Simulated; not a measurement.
# KBr: from ε₂ to the dielectric constant ε∞

KBr in the cubic space group Fm3̄m, a = 6.600 Å. The response was computed with LDA, for independent particles, on a mesh of 8 × 8 × 8 k-points, with Gaussian lines of 0.33 eV full width.

By the Kramers–Kronig relation, ε₂ at all energies fixes ε₁ at zero, which with the ions held still is ε∞.

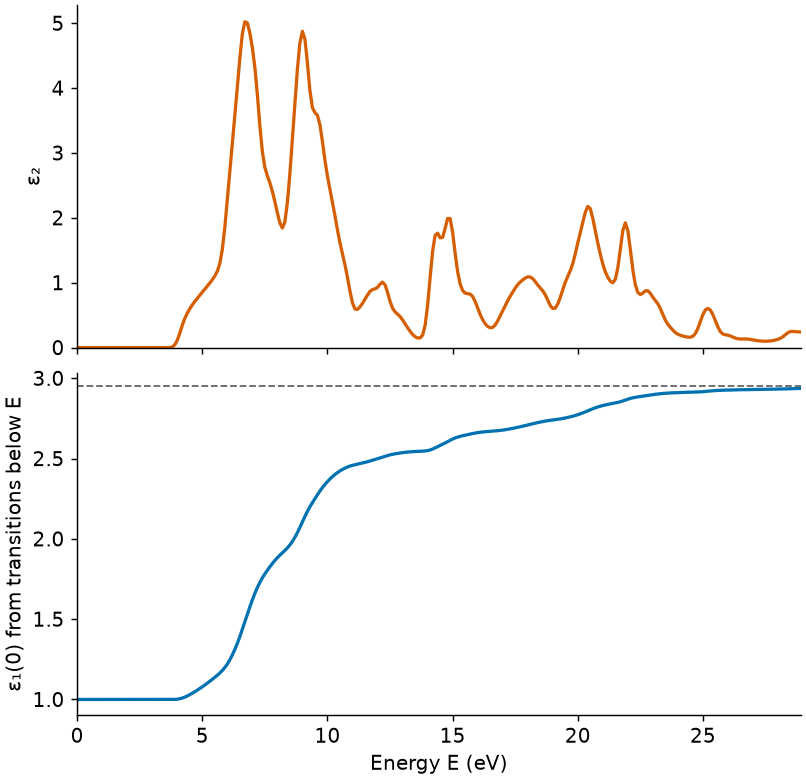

The lower curve adds up the transitions by ε₁(0) = 1 + (2/π) ∫ ε₂(E)/E dE, from zero to the energy on the axis. The dashed line marks where the run's own curve of ε₁ starts, 2.95. Half of what exceeds 1 is reached at 8.6 eV; transitions above 12 eV add 0.45. The integral ends at 2.94, within one per cent of that line. Weighted with E instead of 1/E, the same integral counts electrons: up to 29 eV it comes to 12.7 electrons for each KBr.

Local fields, left out here, as a rule lower ε∞. The attraction between electron and hole is left out; with a gap this wide it binds excitons that shape the first part of a measured spectrum. LDA as a rule gives too small a gap, and with it too large a dielectric constant.

Cost of the run (SCF and optical response, LDA, KBr, 2 atoms, k-mesh 6×6×6, cutoff 420 eV, dense mesh 8×8×8): 9 s of wall time on 2 threads of Intel Xeon Platinum 8375C at 2.90GHz (Ice Lake), shared host.
